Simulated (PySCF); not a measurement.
**H2O2 (hydrogen peroxide): FCI/STO-3G**

What is the vertical singlet–triplet gap of H2O2 (hydrogen peroxide) at FCI/STO-3G? 

Program for the calculation: PySCF 2.14.0.

8 further runs of the same task are left out: 8 set aside as unsound or not needed.

**Experimental background.**

Hydrogen peroxide is a twisted chain in which a single O–O bond joins two hydroxyl groups turned out of a common plane. In the gas the O–O bond is 1.4518 ± 0.0006 Å long and the O–H bond 0.962 ± 0.001 Å, with an H–O–O angle of 100.0 ± 0.1° and a dihedral angle of 113.7 ± 0.2° [2]. These are equilibrium parameters, fitted to the rotational constants of HOOH, HOOD and DOOD after coupled-cluster corrections for vibration [2]. They can be compared directly with a computed minimum, though they are not wholly independent of theory.

The measured rotational constants describe the vibrating molecule. For the ground state of HOOH, A, B and C are 301730.35, 26168.41 and 25158.11 MHz, and for DOOD 165084.51, 23328.73 and 22018.50 MHz, all quoted from earlier work [2]. Vibrational averaging places them below the constants of the static equilibrium structure, so a calculation at the minimum should give larger ones.

The two hydroxyl groups can also tunnel through the trans barrier between mirror-image forms, which splits the ground state. In HOOD, studied by submillimetre and far-infrared spectroscopy in a flowing gas of mixed isotopologues at room temperature, the splitting is 173461.54 ± 0.02 MHz [2], or roughly 6 cm⁻¹. The fit includes interaction between the two sublevels and gives each its own constants: A, B and C are 212836.71, 24848.38 and 23397.99 MHz in the lower, and 212665.34, 24812.97 and 23447.92 MHz in the upper, with fit uncertainties below 0.1 MHz [2]. A static calculation has no such splitting; it appears only when the torsional motion is solved on the potential. It also depends strongly on isotope, and in HOOH is roughly twice as large.

The infrared bands belong to H₂O₂ in ices and are doubtful as frequencies of the free molecule. After electron-irradiated water ice had been warmed to 170 K and most of the water had sublimed, the residue showed the asymmetric bend at 1389 cm⁻¹, the symmetric bend at 1454 cm⁻¹ and their combination at 2848 cm⁻¹ [3]. In the crystalline water ice at 12 K the combination band lay at 2851 ± 2 cm⁻¹ and was about 45 cm⁻¹ wide [3]. Hydrogen bonding stiffens the bends, the asymmetric one most, and so puts them well above their gas-phase positions. H₂¹⁸O₂, formed at 10 K in an ice grown from acetylene, ¹⁸O₂ and hydrogen atoms, absorbed at 832 and 1384 cm⁻¹ in reflection–absorption spectra [1]; the lower band is probably the O–O stretch.

Sources

[1] "Formation of complex molecules in translucent clouds: Acetaldehyde, vinyl alcohol, ketene, and ethanol via nonenergetic processing of C2H2 ice" (2020, arXiv:2002.06971)
[2] "Accidental Interaction in the Torsional Spectrum of Singly Deuterated Hydrogen Peroxide HOOD" (2021, arXiv:2105.09186)
[3] "Formation of Hydrogen, Oxygen, and Hydrogen Peroxide in Electron Irradiated Crystalline Water Ice" (2005, arXiv:astro-ph/0511548)

The runs below aren't set against these values.

**1. The molecule**

H2O2 has 4 atoms, charge 0, and is taken as a singlet. As SMILES, `OO`. Geometry: relaxed at PBE0-D4/def2-TZVP.

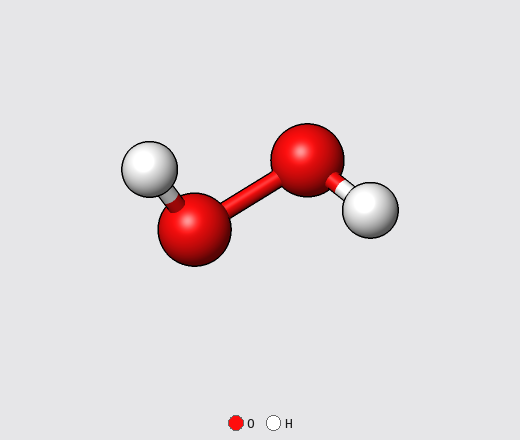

The structure, seen from a chosen angle (oxygen red, hydrogen white).

**2. The energy at FCI/STO-3G**

File run.py:

```python
from pyscf import gto, scf, mcscf

mol = gto.M(
    atom=[
    ('O', (-0.486800, -0.581100, 0.030600)),
    ('O', (0.048300, 0.728400, 0.206900)),
    ('H', (0.186400, -1.117000, 0.467400)),
    ('H', (0.252100, 0.969800, -0.704900)),
],
    max_memory=1860,
    basis='sto-3g',
    charge=0,
    verbose=3,
)

mf = scf.RHF(mol)
mf.conv_tol = 1e-10
mf.kernel()
if not mf.converged:
    mf = mf.newton().run(mf.mo_coeff, mf.mo_occ)

cas = mcscf.CASCI(mf, mf.mo_coeff.shape[-1] - 2, (mol.nelec[0] - 2, mol.nelec[1] - 2))  # full CI above the frozen core
cas.fix_spin_(ss=0.0)
cas.kernel()
etot = cas.e_tot
print('Final energy', etot)
```

Started as:

```
OMP_NUM_THREADS=1 python run.py
```

What it wrote:

```text
converged SCF energy = -148.760540624267
CASCI E = -148.865515957477  E(CI) = -55.5268866389897  S^2 = 0.0000000
Final energy -148.86551595747687
```

Run time: 0.78 s. Hardware: 1 thread of Arm Neoverse V2, shared host; peak memory 0.12 GiB.

**3. The triplet at the same level**

File run.py:

```python
from pyscf import gto, mcscf

molecule = gto.M(
    atom='O -0.486800 -0.581100 0.030600; O 0.048300 0.728400 0.206900; H 0.186400 -1.117000 0.467400; H 0.252100 0.969800 -0.704900',
    verbose=3,
    max_memory=1860,
    basis='sto-3g',
    charge=0,
    spin=2,
)

mf = molecule.ROHF()
mf.conv_tol = 1e-10
mf.kernel()
if not mf.converged:
    mf = mf.newton().run(mf.mo_coeff, mf.mo_occ)

cas = mcscf.CASCI(mf, mf.mo_coeff.shape[-1] - 2, (molecule.nelec[0] - 2, molecule.nelec[1] - 2))  # full CI above the frozen core
cas.fix_spin_(ss=2.0)
cas.kernel()
etot = cas.e_tot
print('E(%s) = %.9f' % ('FCI', etot))
```

Started as:

```
OMP_NUM_THREADS=1 python run.py
```

What it wrote:

```text
converged SCF energy = -148.515063727241
CASCI E = -148.619817858155  E(CI) = -55.2815073978615  S^2 = 2.0000000
E(FCI) = -148.619817858
```

Wall time 0.76 s (1 thread of Arm Neoverse V2, shared host); peak memory 0.12 GiB.

**4. Results**

Level: FCI/STO-3G, 2 core orbitals frozen.

| quantity | value |
| --- | --- |
| singlet: total energy | -148.86552 Eh |
| singlet: dipole moment (Hartree–Fock density) | 1.57 D |
| singlet: HOMO energy (Hartree–Fock orbitals) | -9.92 eV |
| singlet: LUMO energy (Hartree–Fock orbitals) | 13.16 eV |
| singlet: HOMO–LUMO gap (Hartree–Fock orbitals) | 23.08 eV |
| singlet: correlation energy (2 core orbitals frozen) | -105.0 mEh |
| triplet: total energy | -148.61982 Eh |
| triplet: dipole moment (Hartree–Fock density) | 1.17 D |
| triplet: correlation energy (2 core orbitals frozen) | -104.8 mEh |
| vertical energy of the triplet above the singlet | 6.686 eV |

**Reading.** At this shape the triplet lies 6.69 eV (154 kcal/mol) above the singlet. In a minimal basis such a difference can be off by several eV, whatever the method. Mulliken charges (triplet) of the mean-field density run from -0.17 on O2 to +0.17 on H3.
